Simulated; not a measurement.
**Al2O3 (R-3c):F_O, thermodynamic levels from a 80-atom cell**

Charge states of F_O in Al2O3 (R-3c), set against the band edges. Model: a cell of 80 host atoms with 1 O taken out and 1 F put in.

Program: an electronic-structure code. Level of theory: place-levels on PBEsol runs: charge-transition levels and formation energies with image-charge correction and potential alignment at the atomic sites; PAW set soft_1. Results are calculated unless marked as measured.

**What experiment says.**

For Al2O3, alpha (corundum) (high-purity reference sample), “Multi-petahertz electron interference in Cr:Al2O3 solid-state material” (2018, pmc:5906618) quotes earlier work: band gap (optical band gap of host from absorption) 8.7 eV [literature value quoted for a high-purity sample; optical absorption edge, temperature …].

Report form: the programs' logs are mostly left out.

### 1. The starting structure

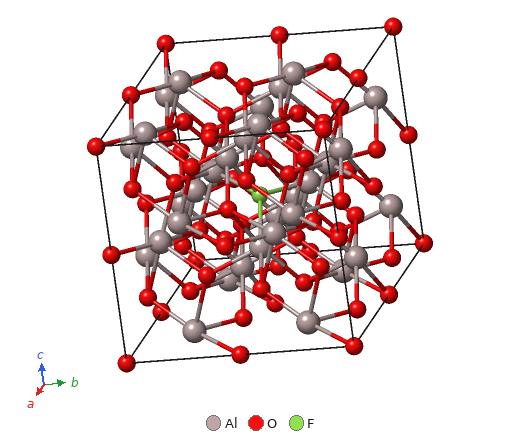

The cell as given, slightly off an axis (aluminium light grey, oxygen red, fluorine green). Bonds to atoms that aren't drawn are left out. Some periodic images of atoms are drawn too.

The cell holds 80 atoms: 32 Al, 47 O and 1 F. Its edges and angles: a = 10.278 Å, b = 10.278 Å, c = 10.278 Å, α = 55.3°, β = 55.3°, γ = 55.3°. It derives from Al2O3 (space group R-3c). Nearest the centre at fractional (0.625, 0.278, 0.472): F49 at 0.00 Å, Al2 at 1.86 Å, Al41 at 1.86 Å, Al53 at 1.97 Å, Al54 at 1.97 Å, O16 at 2.53 Å, O80 at 2.53 Å, O58 at 2.62 Å.

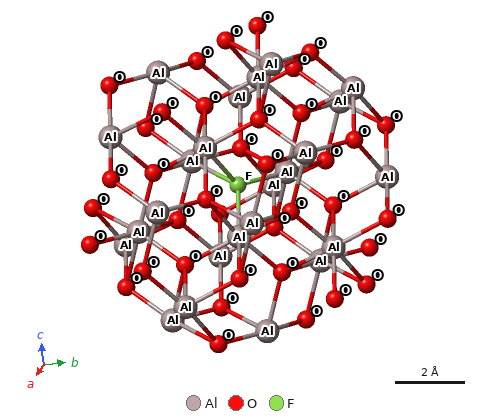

The atoms within 5 Å of the centre.

Coordinates:

The host's dielectric constants go in as inputs: (3.29, 3.29, 3.26) for the electrons alone, (9.66, 9.66, 11.75) with the ions, from a response run on this crystal (DFPT, PBEsol) at that run's own cell.

The cell's shortest repeat is 9.5 Å.

### 2. What was run first

A transition level is the Fermi level at which two charge states cost the same, so each charge needs its own total energy, at its own relaxed structure.

Each atom starts 0.05 Å or so off its site in a random direction: a symmetric start keeps its symmetry, and would miss off-centre moves and Jahn–Teller distortions. Forces are taken at one point at (¼, ¼, ¼). The cell holds 1 electron more than the neutral one, with a uniform background that keeps it neutral on the whole.

The sampling was tested on the host first: at the k-points planned (1x1x1 shifted 0.25 0.25 0.25) its energy lies 0.004 eV an atom from the dense-mesh value, under the bound of 0.02 eV set for this test; that bounds the host's error, not the defect's.

One of the inputs; charge, spin and start change from state to state.

File qm1.relax/input.yaml:

```yaml
crystal:
  lattice:
    - [2.38665266, 1.37793456, 4.33762254]
    - [-2.38665266, 1.37793456, 4.33762254]
    - [0.0, -2.75586912, 4.33762254]
  atoms:
    - { symbol: Al, position: [0.6479532, 0.6479532, 0.6479532] }
    - { symbol: Al, position: [0.8520468, 0.8520468, 0.8520468] }
    - { symbol: Al, position: [0.1479532, 0.1479532, 0.1479532] }
    - { symbol: Al, position: [0.3520468, 0.3520468, 0.3520468] }
    - { symbol: O, position: [0.44416831, 0.05583169, 0.75] }
    - { symbol: O, position: [0.94416831, 0.25, 0.55583169] }
    - { symbol: O, position: [0.05583169, 0.75, 0.44416831] }
    - { symbol: O, position: [0.75, 0.44416831, 0.05583169] }
    - { symbol: O, position: [0.25, 0.55583169, 0.94416831] }
    - { symbol: O, position: [0.55583169, 0.94416831, 0.25] }
  supercell: [2, 2, 2]
  defects: [{ substitution: { at: 48, symbol: F } }]
total_charge: -1
basis:
  ecutwfc: 420
  xc_grid: 2
hamiltonian:
  xc: pbesol
  pseudopotentials: { kind: paw, paw: { folder: soft_1 }, xc_functional: pbe }
kpoints:
  mp_grid: { grid: [1, 1, 1], shift: [0.25, 0.25, 0.25] }
scf:
  occupations: { method: fixed }
  max_iter: 100
output:
  forces: true
  charged_corrections: { epsilon: [3.29, 3.29, 3.26], static_epsilon: [9.66, 9.66, 11.75] }
relax:
  f_tol: 0.02
  max_steps: 80
  random_displacement: { amplitude: 0.05, seed: 6392 }
checkpoint:
  write: "../qm1.relax.run"
  compress: false
  write_wavefunctions: true
  write_every: 100000
```

Started as:

```sh
> dft run input.yaml --threads 4 --pin off --max-ram 7536MiB --backend cpu --events-out ev --progress --plain --runs-dir out
```

Defect states can disperse in a cell of this size, so the energy is taken again at a 2×2×2 shifted mesh, on the relaxed structure.

The run of this state that the levels use, under PBEsol:

File qm1.point/input.yaml:

```yaml
crystal:
  checkpoint: "../qm1.relax.run"
  host: checkpoint
total_charge: -1
basis:
  ecutwfc: 420
  xc_grid: 2
hamiltonian:
  xc: pbesol
  pseudopotentials: { kind: paw, paw: { folder: soft_1 }, xc_functional: pbe }
kpoints:
  mp_grid: { grid: [2, 2, 2], shift: [0.5, 0.5, 0.5] }
scf:
  occupations: { method: fermi_dirac, width: 0.01 }
  max_iter: 100
output:
  forces: true
  eigenvalues: true
  charged_corrections:
    epsilon: [3.29, 3.29, 3.26]
    static_epsilon: [9.66, 9.66, 11.75]
    defect_position: [0.625, 0.277916, 0.472084]
  eigenstates: { localisation: true }
  populations: true
  band_densities: [{ bands: [v1, v1] }, { bands: [c1, c1] }]
  write_density: true
  write_potential: true
  volumetric_format: npy
checkpoint:
  read: "../qm1.relax.run"
  write: "../qm1.point.run"
  compress: false
  write_wavefunctions: false
  write_every: 100000
```

Relaxations under PBEsol at one point at (¼, ¼, ¼); times on 4 threads of Intel Xeon Platinum 8175M at 2.50GHz (Skylake/Cascade Lake), shared host:

```
charge  moment (μB)  occupations    outcome  steps  largest displacement against the far atoms (Å)     time
    −1            0        fixed  converged      5                                            0.15     57 s
     0            1        fixed  converged      5                                            0.14  2.1 min
    +1            0        fixed  converged      5                                            0.14     60 s
```

Single points under PBEsol at a 2×2×2 shifted mesh; times on 4 threads of Intel Xeon Platinum 8175M at 2.50GHz (Skylake/Cascade Lake), shared host:

```
charge  moment (μB)  occupations    outcome     time
    −1            0  fermi-dirac  converged     56 s
     0            1  fermi-dirac  converged  3.1 min
    +1            0  fermi-dirac  converged     65 s
```

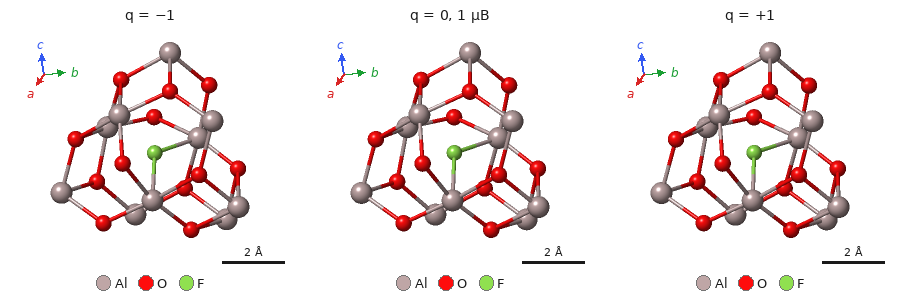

The structures near the centre after relaxation with PBEsol, by charge.

Distances (Å) from F49 to the nearest atoms after relaxation with PBEsol:

```
charge  moment (μB)       1.       2.       3.       4.      5.      6.
    −1            0  Al 1.93  Al 1.93  Al 2.19  Al 2.19  O 2.61  O 2.61
     0            1  Al 1.94  Al 1.94  Al 2.19  Al 2.19  O 2.59  O 2.59
    +1            0  Al 1.94  Al 1.94  Al 2.18  Al 2.18  O 2.58  O 2.58
```

### 3. Levels against the band edges, PBEsol

A charged cell interacts with its images and the background, and its potential has another zero than the host's. place-levels removes the first by a point-charge model, screened by the static dielectric constant since the ions have relaxed around the charge, and the second by comparing potentials at atoms far from the defect.

The host is a run of the defect-free crystal in the same cutoffs, grids and k-points, so that basis and sampling errors cancel in part in the differences. The host is run in a cell of 10 atoms on a matching mesh. Its band edges are searched through the zone by a band path, so the gap is smaller than, or equal to, that on the mesh. Chemical potentials are energies per atom of O (O2 molecule) and F (F2 molecule), run with the same functional and cutoff.

File levels.point.yaml:

```yaml
host:
  run: host.point.run
states: [qm1.point.run, q0_M1.point.run, qp1.point.run]
geometry_from:
  qm1.point.run: qm1.relax.run
  q0_M1.point.run: q0_M1.relax.run
  qp1.point.run: qp1.relax.run
  host.point.run: host.relax.run
chemical_potentials:
  O:
    energy: -558.291301
    dataset: <sha256 of the dataset>
  F:
    energy: -797.650638
    dataset: "<sha256 of the dataset>"
epsilon: [3.29, 3.29, 3.26]
static_epsilon: [9.66, 9.66, 11.75]
vertical:
  - { from: qm1.point.run, to: qm1.point_neutral.run }
  - { from: qp1.point.run, to: qp1.point_neutral.run }
```

Started as:

```sh
> dft place-levels levels.point.yaml -- --threads 4 --pin off --max-ram 7536MiB
```

The job ended after 0.78 s (4 threads of Intel Xeon Platinum 8175M at 2.50GHz (Skylake/Cascade Lake), shared host).

Levels between the charges placed, in eV above the valence top:

```
        gap (eV)  (+1/0)  (0/−1)
PBEsol      6.04    6.05    6.04
```

Corrections by state:

```
charge  moment (μB)  image terms and alignment (eV)  band filling (eV)                                ε used  over the lowest of its charge, as the program ranks them, band filling apart (eV)
    +1          0.0                           0.222                  -  principal values (9.66, 9.66, 11.75)                                                                              0.000
     0          1.0                           0.000             -0.542                                     -                                                                              0.000
    −1          0.0                           0.100             -1.429  principal values (9.66, 9.66, 11.75)                                                                              0.000
```

The charged structures listed were also run neutral, and place-levels reads from each pair, by the potential or the spins, how wide the charge is by which they differ; that can be the carrier of either run.

```
charge  rms radius (Å)  spread where it is widest against the cell (Å)  wide from (Å)  reading
    +1             4.3                                            2.53           1.36     wide
    −1             4.6                                            2.74           1.36     wide
```

The neutral runs of these pairs need not share the spin of the lowest neutral state, and very wide values only mean spread over the cell.

From the program's caveats on the states, each cut to its opening words:

- charge +1: it parts from the run at its places by a charge that spreads by about 2.5 Å along one vector (1.4 Å or more is wide), by its potential at epsilon [3.29, 3.29, [...]
- charge 0 (1 μB): a band-filling correction moves a carrier to the host's band edge, which changes its energy by -0.542 eV
- charge 0 (1 μB): its moments are held at its close (magnetization.spin_locking), by a field of 0.400 eV a Bohr magneton, and its energy and levels are of the state that this [...]
- charge −1: how wide its charge is, is not read beside other atoms or cores, and a band state would take no correction
- charge −1: a band-filling correction moves a carrier to the host's band edge, which changes its energy by -1.429 eV
- charge −1: the host's ions (past the first shell or, of a walk that freed a part, those that it held) aren't shown at rest: they stand up to 0.049 Å off their sites, 0.23 [...]

Chemical potentials of the elements' reference phases, run alike. Formation energy by charge state (elemental references; gap 6.04 eV):

```
charge  at valence top (eV)  at conduction bottom (eV)  correction included (eV)
    +1                -2.22                       3.82                      0.22
     0                 3.83                       3.83                     -0.54
    −1                 9.87                       3.83                     -1.33
```

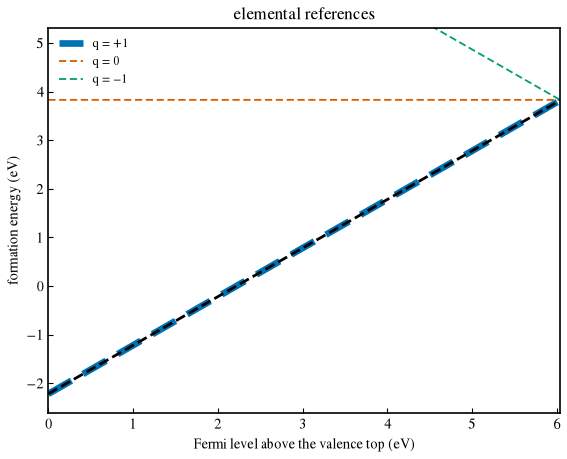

Formation energy against Fermi level; the thick line follows the lowest charge state.

The charge transition levels (eV, zero at the valence-band top of the host):

```
     conduction bottom  valence top
F_O               6.04         0.00
```

```
       level  energy (eV)
F_O  (+1/−1)         6.04
```

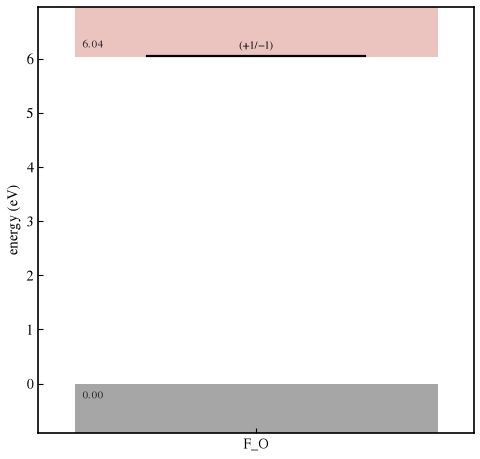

Charge transition levels. Shaded: valence and conduction bands.

### 4. Effect of the sampling

The relaxations' own energies give the levels at their sampling, for comparison.

File levels.relax_mesh.yaml:

```yaml
host:
  run: host.relax.run
states: [qm1.relax.run, q0_M1.relax.run, qp1.relax.run]
chemical_potentials:
  O:
    energy: -558.291301
    dataset: <sha256 of the dataset>
  F:
    energy: -797.650638
    dataset: "<sha256 of the dataset>"
```

Started as:

```sh
> dft place-levels levels.relax_mesh.yaml -- --threads 4 --pin off --max-ram 7536MiB
```

Run time: 0.26 s. Hardware: 4 threads.

Levels between neighbouring charges, in eV above the valence top:

```
                        gap (eV)  (+1/0)  (0/−1)
one point at (¼, ¼, ¼)      6.04    5.95    6.06
  a 2×2×2 shifted mesh      6.04    6.05    6.04
```

Going from one point at (¼, ¼, ¼) to a 2×2×2 shifted mesh moves formation energies against the elements by up to 0.10 eV; band-filling terms, which differ between samplings, are in these energies.

### 5. Summary of results

```
gap of the host                                                             : 6.04 eV (PBEsol)
level (plus 1/0)                                                            : 6.05 eV above the valence top, past the conduction bottom, not a change between lowest states (6.59 eV above the valence top without the band-filling term)
level (0/minus 1)                                                           : 6.04 eV above the valence top, at the conduction bottom, not a change between lowest states (6.93 eV above the valence top without the band-filling term)
lowest of the charges placed, just above the valence top (0.02 eV)          : +1
lowest of the charges placed, just below the conduction bottom (0.02 eV)    : +1
lowest formation energy at mid-gap of the charges run, elemental references : 0.80 eV
```

In words: Of the charges placed (−1, 0 and +1), +1 is the lowest from 0.02 eV above the valence top to 0.02 eV below the conduction bottom, a gap of 6.04 eV. Charges above +1 were not placed, so these runs say nothing of levels that involve them. States placed: +1 at 0 μB; 0 at 1 μB; −1 at 0 μB. Other spin states or structures, where not listed, weren't placed. The program finds carriers beyond a band edge of the host and adds a band-filling term at charge −1 (-1.43 eV) and 0 (-0.54 eV); steps to such a charge show no bound level, and a defect level inside a band would be read the same way. F is taken at its element; compounds, which aren't counted here, bound the chemical potentials and would shift these formation energies. Going from one point at (¼, ¼, ¼) to a 2×2×2 shifted mesh moves formation energies against the elements by up to 0.10 eV; band-filling terms, which differ between samplings, are in these energies. What this leaves open: PBEsol makes the gap too small and tends to spread out bound carriers; where a gas molecule sets a chemical potential or the host's formation energy, its binding is uncorrected; force components of up to 0.29 eV/Å remain in a run at the final settings.

Comparison with the measured values:

| quantity | measured | PBEsol |
| --- | --- | --- |
| band gap (least gap of the host; the measured gap is an optical one, which needn't be the least gap) (eV) | 8.7 | 6.04 (-2.66 eV) |

Measured values from pmc:5906618 (2018).

How well it matches: The band gap is off by -2.66 eV: a clear miss. Local and semilocal functionals usually give gaps below the measured ones. An optical gap can lie under the band gap by the exciton's binding. Zero-point and thermal motion shift the measured gap.

[Logs are printed without paths, hosts, clocks, repeated set-up lines and the standing remarks that a program may print on its own settings, such as how far it seeks lower states.]

[Hosts, paths, dates, database ids (printed as entryN), source tags and the programs' standing remarks are cut or masked in the printed files.]

[Where a table of states has a column of steps, it counts the stored structures, which are thinned; the runs took as many ionic steps or more.]

[A defect's name tells the site on which it was built; relaxed atoms can leave that site.]

[For some hosts the program warned that the k-mesh of the response run may be too coarse for force constants and the static dielectric constant; such warnings are not shown here.]
